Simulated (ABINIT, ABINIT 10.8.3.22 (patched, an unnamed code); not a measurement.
# RbCl (Pm-3m): bands and cutoff in G0W0 with ABINIT

Aim: raise bands and screening cutoff together for RbCl (Pm-3m) and follow gap and time.

Method: LDA and many-body steps on it, plane waves, in ABINIT 10.8.3.22 (patched build).

## 1. Starting point

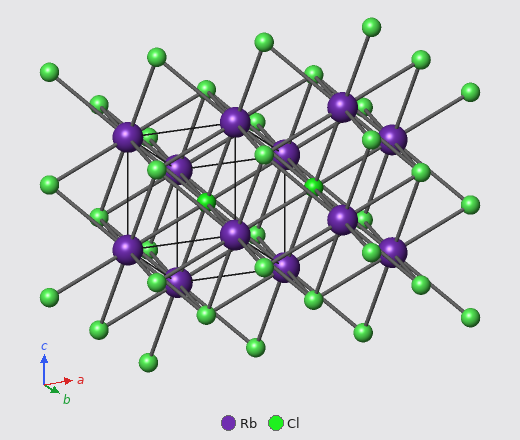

Start, viewed from a free direction; rubidium purple, chlorine green. 2×1×1 cells are drawn. Some periodic images of atoms are drawn too.

Structure file:

```cif
data_structure
_symmetry_space_group_name_H-M 'P 1'
_symmetry_Int_Tables_number 1
_cell_length_a 3.9360
_cell_length_b 3.9360
_cell_length_c 3.9360
_cell_angle_alpha 90.000
_cell_angle_beta 90.000
_cell_angle_gamma 90.000
_cell_volume 60.98
loop_
_atom_site_label
_atom_site_type_symbol
_atom_site_fract_x
_atom_site_fract_y
_atom_site_fract_z
_atom_site_occupancy
Rb1 Rb 0.00000 0.00000 0.00000 1
Cl2 Cl 0.50000 0.50000 0.50000 1
```

The cell and positions are those that the Materials Project relaxed with its own functionals (PBE, PBE+U or r2SCAN), kept fixed. This is not the form that RbCl usually takes at ambient conditions.

## 2. Empty states on the mesh, 2×2×2 mesh, 117 bands

This step: ABINIT 10.8.3.22 (patched build); DFT, LDA, plane waves, norm-conserving pseudopotentials.

The sums over transitions need many empty states on a uniform mesh; this step solves for them.

The input, run.abi:

```
acell 3*1.0 Angstrom
rprim 
  3.935970510000 0.000000000000 0.000000000000
  0.000000000000 3.935970510000 0.000000000000
  0.000000000000 0.000000000000 3.935970510000
ntypat 2
znucl 37 17
natom 2
typat 1 2
xred 
  0.000000000000 0.000000000000 0.000000000000
  0.500000000000 0.500000000000 0.500000000000
pp_dirpath "pseudos"
pseudos "Rb.upf, Cl.upf"
ecut 24
ngkpt 2 2 2
nshiftk 1
shiftk 0 0 0
kptopt 1
chksymbreak 0
iscf -2
irdden 1
istwfk *1
nband 117
nbdbuf 10
tolwfr 1e-09
nstep 60
prtvol 0
indata_prefix "in"
outdata_prefix "out"
tmpdata_prefix "tmp"
```

Launch:

```sh
$ abinit run.abi > log
```

Numbers of over 12 decimals in the logs are rounded to 6 here.

Output:

```text
.Version 10.8.3.22 of ABINIT. v10.8.2 released Aug 2026.

 Symmetries : space group Pm -3 m (#221); Bravais cP (primitive cubic)
[... echo of the input left out ...]
== DATASET  1 ==================================================================
-   mpi_nproc: 1, omp_nthreads: -1 (-1 if OMP is not activated)

--- !DatasetInfo
iteration_state: {dtset: 1, }
dimensions: {natom: 2, nkpt: 4, mband: 117, nsppol: 1, nspinor: 1, nspden: 1, mpw: 2360, }
cutoff_energies: {ecut:  24.0, pawecutdg:  -1.0, }
[...]
2.58482    2.58813    2.58813    2.58813    2.60699    2.73625    2.76752    2.76752
   2.81439    2.81439    2.81439    2.86592    2.91729    2.91729    2.91729    2.97839
   2.97848    2.97964    2.99524    2.99768    2.99924
 prteigrs : prtvol=0 or 1, do not print more k-points.

== END DATASET(S) ==============================================================
================================================================================

 -outvars: echo values of variables after computation  --------
            nband         117
             nkpt           4
          spgroup         221
 [... the other variables as echoed above ...]

 Calculation completed.
```

Run time: 49 s. Hardware: 1 MPI rank of Arm Neoverse N1, shared host; peak memory 0.07 GiB.

Numbers from this step:

```yaml
gap: 4.523 eV
k_of_the_valence_top: 0.5, 0.5, 0
k_of_the_conduction_bottom: 0, 0, 0
least_direct_gap: 4.620 eV
k_points_computed: 4
lowest_point_of_the_top_converged_band_above_the_valence_top: 73.7614 eV
```

On this mesh the gap is 4.523 eV.

The density comes from a self-consistent run that is not shown.

## 3. Screening, 2×2×2 mesh, 20 bands, screening to 62.6 eV

The RPA dielectric matrix is built and inverted for each q.

This step: RPA screening on LDA, plane waves, norm-conserving pseudopotentials.

run.abi: that of step 2 with these lines changed.

```diff
@@ -20,10 +20,11 @@
 chksymbreak 0
-iscf -2
-irdden 1
 istwfk *1
-nband 117
-nbdbuf 10
-tolwfr 1e-09
-nstep 60
-prtvol 0
+occopt 1
+irdwfk 1
+optdriver 3
+nband 20
+ecuteps 2.3
+inclvkb 2
+awtr 1
+symchi 1
 indata_prefix "in"
```

Launch:

```sh
$ abinit run.abi > log
```

Output:

```text
.Version 10.8.3.22 of ABINIT. v10.8.2 released Aug 2026.

 Symmetries : space group Pm -3 m (#221); Bravais cP (primitive cubic)
[... echo of the input left out ...]
== DATASET  1 ==================================================================
-   mpi_nproc: 1, omp_nthreads: -1 (-1 if OMP is not activated)

--- !DatasetInfo
iteration_state: {dtset: 1, }
dimensions: {natom: 2, nkpt: 4, mband: 20, nsppol: 1, nspinor: 1, nspden: 1, mpw: 2360, }
cutoff_energies: {ecut:  24.0, pawecutdg:  -1.0, }
electrons: {nelect:   1.60000000E+01, charge:   0.00000000E+00, occopt:   1.00000000E+00, tsmear:   1.00000000E-02, }

 SCREENING: Calculation of the susceptibility and dielectric matrices

 Based on a program developped by R.W. Godby, V. Olevano, G. Onida, and L. Reining.
 Incorporated in ABINIT by V. Olevano, G.-M. Rignanese, and M. Torrent.
.Using double precision arithmetic ; gwpc =  8

[... cell and pseudopotentials left out ...]
--------------------------------------------------------------------------------

 ==== K-mesh for the wavefunctions ====
 Number of points in the irreducible wedge :     4
[... list of points left out ...]
 Together with 48 symmetry operations and time-reversal symmetry
 yields     8 points in the full Brillouin Zone.

 ==== Q-mesh for the screening function ====
 Number of points in the irreducible wedge :     4
[... list of points left out ...]
 Together with 48 symmetry operations and time-reversal symmetry
 yields     8 points in the full Brillouin Zone.

 setmesh: FFT mesh size selected  =    24x   24x   24
          total number of points  =        13824

 vcoul_init : cutoff-mode = AUXILIARY_FUNCTION
 q-points for optical limit:   1
     1)      0.000010    0.000020    0.000030

- screening: taking advantage of time-reversal symmetry
- Maximum band index for partially occupied states nbvw = 8
- Remaining bands to be divided among processors   nbcw = 12
- Number of bands treated by each node ~12

 Number of electrons calculated from density =   16.0000; Expected =   16.0000
 average of density, n =  0.038884
 r_s =    1.8311
 omega_plasma =   19.0213 [eV]

 calculating chi0 at frequencies [eV] :
  1    0.000000E+00    0.000000E+00
  2    0.000000E+00    1.902127E+01

--------------------------------------------------------------------------------
  q-point number  1        q = ( 0.000000, 0.000000, 0.000000) [r.l.u.]
--------------------------------------------------------------------------------
[... chi0 elements left out ...]
 For q-point:  0.000010 0.000020 0.000030
  dielectric constant =   3.0785
  dielectric constant without local fields =   3.5112

  Average fulfillment of the sum rule on Im[epsilon] for q-point    1 :     28.27  [%]
[... wings left out ...]
  q-point number  2        q = ( 0.500000, 0.000000, 0.000000) [r.l.u.]
--------------------------------------------------------------------------------
[... chi0 elements left out ...]
  Average fulfillment of the sum rule on Im[epsilon] for q-point    2 :     48.90  [%]

 [... 2 further q-points ...]
```

Run time: 4 s. Hardware: 1 MPI rank; peak memory 0.09 GiB.

This step gave:

```yaml
eps_infinity_with_local_fields_on_this_mesh_along_the_program_s_q_direction: 3.079
the_same_without_local_fields: 3.511
plasma_frequency: 19.02 eV
plane_waves_in_the_screening_matrix: 81
```

Local fields lower ε∞ by 12 %. On a Γ-centred mesh this coarse the value itself is usually too large, while a short band sum pulls it down.

## 4. 20 bands, 62.6 eV

The self-energy is evaluated for the states that the input lists, and the levels follow from it, in one-shot runs by the linearised quasiparticle equation.

This step: G0W0 on LDA, plane waves, norm-conserving pseudopotentials.

run.abi: that of step 3 with these lines changed.

```diff
@@ -23,8 +23,17 @@
 irdwfk 1
-optdriver 3
+optdriver 4
 nband 20
+gwcalctyp 0
+ecutsigx 24
+symsigma 1
+nkptgw 2
+kptgw 
+  0.5000000000 0.5000000000 0.0000000000
+  0.0000000000 0.0000000000 0.0000000000
+bdgw 
+  6 10
+  6 11
 ecuteps 2.3
-inclvkb 2
-awtr 1
-symchi 1
+irdscr 1
+ppmodel 1
 indata_prefix "in"
```

Launch:

```sh
$ abinit run.abi > log
```

Output:

```text
.Version 10.8.3.22 of ABINIT. v10.8.2 released Aug 2026.

 Symmetries : space group Pm -3 m (#221); Bravais cP (primitive cubic)
[... echo of the input left out ...]
== DATASET  1 ==================================================================
-   mpi_nproc: 1, omp_nthreads: -1 (-1 if OMP is not activated)

--- !DatasetInfo
iteration_state: {dtset: 1, }
dimensions: {natom: 2, nkpt: 4, mband: 20, nsppol: 1, nspinor: 1, nspden: 1, mpw: 2360, }
cutoff_energies: {ecut:  24.0, pawecutdg:  -1.0, }
electrons: {nelect:   1.60000000E+01, charge:   0.00000000E+00, occopt:   1.00000000E+00, tsmear:   1.00000000E-02, }

 SIGMA: Calculation of the GW corrections

 Based on a program developped by R.W. Godby, V. Olevano, G. Onida, and L. Reining.
 Incorporated in ABINIT by V. Olevano, G.-M. Rignanese, and M. Torrent.
.Using double precision arithmetic ; gwpc =  8

[... cell and pseudopotentials left out ...]
--------------------------------------------------------------------------------

 ==== K-mesh for the wavefunctions ====
 Number of points in the irreducible wedge :     4
[... list of points left out ...]
 Together with 48 symmetry operations and time-reversal symmetry
 yields     8 points in the full Brillouin Zone.

 ==== Q-mesh for screening function ====
 Number of points in the irreducible wedge :     4
[... list of points left out ...]
 Together with 48 symmetry operations and time-reversal symmetry
 yields     8 points in the full Brillouin Zone.

 vcoul_init : cutoff-mode = AUXILIARY_FUNCTION
 q-points for optical limit:   1
     1)      0.000010    0.000020    0.000030
 setmesh: FFT mesh size selected  =    36x   36x   36
          total number of points  =        46656

 Number of electrons calculated from density =   16.0000; Expected =   16.0000
 average of density, n =  0.038884
 r_s =    1.8311
 omega_plasma =   19.0213 [eV]

 === KS Band Gaps ===
  >>>> For spin  1
   Minimum direct gap =   4.6201 [eV], located at k-point      :   0.0000  0.0000  0.0000
   Fundamental gap    =   4.5235 [eV], Top of valence bands at :   0.5000  0.5000  0.0000
                                       Bottom of conduction at :   0.0000  0.0000  0.0000
 SIGMA fundamental parameters:
 PLASMON POLE MODEL  1
 number of plane-waves for SigmaX                 2325
 number of plane-waves for SigmaC and W             81
 number of plane-waves for wavefunctions          2325
 number of bands                                    20
 number of independent spin polarizations            1
 number of spinorial components                      1
 number of k-points in IBZ                           4
 number of q-points in IBZ                           4
 number of symmetry operations                      48
 number of k-points in BZ                            8
 number of q-points in BZ                            8
 number of frequencies for dSigma/dE                 9
 frequency step for dSigma/dE [eV]                0.25
 number of omega for Sigma on real axis              0
 max omega for Sigma on real axis  [eV]           0.00
 zcut for avoiding poles [eV]                     0.10

 EPSILON^-1 parameters (SCR file):
 dimension of the eps^-1 matrix on file             81
 dimension of the eps^-1 matrix used                81
 number of plane-waves for wavefunctions          2325
 number of bands                                    20
 number of q-points in IBZ                           4
 number of frequencies                               2
 number of real frequencies                          1
 number of imag frequencies                          1

 matrix elements of self-energy operator (all in [eV])

 Perturbative Calculation

--- !SelfEnergy_ee
iteration_state: {dtset: 1, }
kpoint     : [   0.500,    0.500,    0.000, ]
spin       : 1
KS_gap     :    5.838
QP_gap     :    8.879
Delta_QP_KS:    3.041
data: !SigmaeeData |
     Band     E0 <VxcDFT>   SigX SigC(E0)      Z dSigC/dE  Sig(E)    E-E0       E
        6  -1.325 -13.412 -17.767   3.179   0.814  -0.229 -14.369  -0.957  -2.282
        7  -1.325 -13.412 -17.767   3.179   0.814  -0.229 -14.369  -0.957  -2.282
        8  -0.461 -14.135 -18.527   3.297   0.816  -0.226 -15.029  -0.894  -1.355
        9   5.377  -8.187  -3.322  -2.390   0.868  -0.152  -6.039   2.148   7.524
       10   6.177  -8.822  -3.834  -2.320   0.871  -0.149  -6.499   2.323   8.501

--- !SelfEnergy_ee
iteration_state: {dtset: 1, }
kpoint     : [   0.000,    0.000,    0.000, ]
spin       : 1
KS_gap     :    4.620
QP_gap     :    7.433
Delta_QP_KS:    2.813
data: !SigmaeeData |
     Band     E0 <VxcDFT>   SigX SigC(E0)      Z dSigC/dE  Sig(E)    E-E0       E
        6  -0.557 -14.071 -18.435   3.280   0.817  -0.224 -14.956  -0.885  -1.442
        7  -0.557 -14.071 -18.435   3.280   0.817  -0.224 -14.956  -0.885  -1.442
        8  -0.557 -14.071 -18.435   3.280   0.817  -0.224 -14.956  -0.885  -1.442
        9   4.063  -8.425  -3.597  -2.602   0.866  -0.155  -6.497   1.928   5.991
       10   5.467  -8.181  -3.334  -2.347   0.868  -0.152  -6.011   2.170   7.637
       11   5.467  -8.181  -3.334  -2.347   0.868  -0.152  -6.011   2.170   7.637

== END DATASET(S) ==============================================================
================================================================================

 -outvars: echo values of variables after computation  --------
           etotal      0.0000000000E+00
            nband          20
             nkpt           4
          spgroup         221
 [... the other variables as echoed above ...]

 Calculation completed.
```

Run time: 4.3 s. Hardware: 1 MPI rank; peak memory 0.11 GiB.

This step gave:

```yaml
g0w0_gap_on_the_points_computed: 7.346 eV
starting_gap_on_the_mesh: 4.523 eV
k_of_the_valence_top: 0.5, 0.5, 0
k_of_the_conduction_bottom: 0, 0, 0
z_at_the_valence_top: 0.816
z_at_the_conduction_bottom: 0.866
least_direct_g0w0_gap_on_the_computed_points: 7.433 eV
```

The gap on the mesh goes from 4.52 eV to 7.35 eV, a correction of +2.82 eV.

## 5. Screening, 2×2×2 mesh, 48 bands, screening to 114.3 eV

This step: RPA screening on LDA, plane waves, norm-conserving pseudopotentials.

run.abi: that of step 4 with these lines changed.

```diff
@@ -23,17 +23,8 @@
 irdwfk 1
-optdriver 4
-nband 20
-gwcalctyp 0
-ecutsigx 24
-symsigma 1
-nkptgw 2
-kptgw 
-  0.5000000000 0.5000000000 0.0000000000
-  0.0000000000 0.0000000000 0.0000000000
-bdgw 
-  6 10
-  6 11
-ecuteps 2.3
-irdscr 1
-ppmodel 1
+optdriver 3
+nband 48
+ecuteps 4.2
+inclvkb 2
+awtr 1
+symchi 1
 indata_prefix "in"
```

Launch:

```sh
$ abinit run.abi > log
```

Output:

```text
.Version 10.8.3.22 of ABINIT. v10.8.2 released Aug 2026.

 Symmetries : space group Pm -3 m (#221); Bravais cP (primitive cubic)
[... echo of the input left out ...]
== DATASET  1 ==================================================================
-   mpi_nproc: 1, omp_nthreads: -1 (-1 if OMP is not activated)

--- !DatasetInfo
iteration_state: {dtset: 1, }
dimensions: {natom: 2, nkpt: 4, mband: 48, nsppol: 1, nspinor: 1, nspden: 1, mpw: 2360, }
cutoff_energies: {ecut:  24.0, pawecutdg:  -1.0, }
electrons: {nelect:   1.60000000E+01, charge:   0.00000000E+00, occopt:   1.00000000E+00, tsmear:   1.00000000E-02, }

 SCREENING: Calculation of the susceptibility and dielectric matrices

 Based on a program developped by R.W. Godby, V. Olevano, G. Onida, and L. Reining.
 Incorporated in ABINIT by V. Olevano, G.-M. Rignanese, and M. Torrent.
.Using double precision arithmetic ; gwpc =  8

[... cell and pseudopotentials left out ...]
--------------------------------------------------------------------------------

 ==== K-mesh for the wavefunctions ====
 Number of points in the irreducible wedge :     4
[... list of points left out ...]
 Together with 48 symmetry operations and time-reversal symmetry
 yields     8 points in the full Brillouin Zone.

 ==== Q-mesh for the screening function ====
 Number of points in the irreducible wedge :     4
[... list of points left out ...]
 Together with 48 symmetry operations and time-reversal symmetry
 yields     8 points in the full Brillouin Zone.

 setmesh: FFT mesh size selected  =    24x   24x   24
          total number of points  =        13824

 vcoul_init : cutoff-mode = AUXILIARY_FUNCTION
 q-points for optical limit:   1
     1)      0.000010    0.000020    0.000030

- screening: taking advantage of time-reversal symmetry
- Maximum band index for partially occupied states nbvw = 8
- Remaining bands to be divided among processors   nbcw = 40
- Number of bands treated by each node ~40

 Number of electrons calculated from density =   16.0000; Expected =   16.0000
 average of density, n =  0.038884
 r_s =    1.8311
 omega_plasma =   19.0213 [eV]

 calculating chi0 at frequencies [eV] :
  1    0.000000E+00    0.000000E+00
  2    0.000000E+00    1.902127E+01

--------------------------------------------------------------------------------
  q-point number  1        q = ( 0.000000, 0.000000, 0.000000) [r.l.u.]
--------------------------------------------------------------------------------
[... chi0 elements left out ...]
 For q-point:  0.000010 0.000020 0.000030
  dielectric constant =   3.0911
  dielectric constant without local fields =   3.5811

  Average fulfillment of the sum rule on Im[epsilon] for q-point    1 :     59.97  [%]
[... wings left out ...]
  q-point number  2        q = ( 0.500000, 0.000000, 0.000000) [r.l.u.]
--------------------------------------------------------------------------------
[... chi0 elements left out ...]
  Average fulfillment of the sum rule on Im[epsilon] for q-point    2 :     71.74  [%]

 [... 2 further q-points ...]
```

Run time: 6.9 s. Hardware: 1 MPI rank; peak memory 0.11 GiB.

This step gave:

```yaml
eps_infinity_with_local_fields_on_this_mesh_along_the_program_s_q_direction: 3.091
the_same_without_local_fields: 3.581
plasma_frequency: 19.02 eV
plane_waves_in_the_screening_matrix: 171
```

[end of part 1 of 2]

[Paths, hosts, dates, memory and timing lines, banners, echoed tables and standing remarks are left out of the program output.]

[Logs are printed without paths, hosts, clocks, repeated set-up lines and the standing remarks that a program may print on its own settings, such as how far it seeks lower states.]

[Runs of the session that timed out or met a known fault of the program may be left out.]

[Hosts, paths, dates, database ids (printed as entryN), source tags and the programs' standing remarks are cut or masked in the printed files.]

[G0W0 gaps are taken among the corrected bands and points alone; a level outside them can change the order at an edge.]

[Where the unnamed code stands beside ABINIT at settings called matched, ABINIT's density can come from a denser mesh and the files from another edition; pairs whose starting gaps differed by over 0.03 eV were left out, so agreement reads better than it is.]
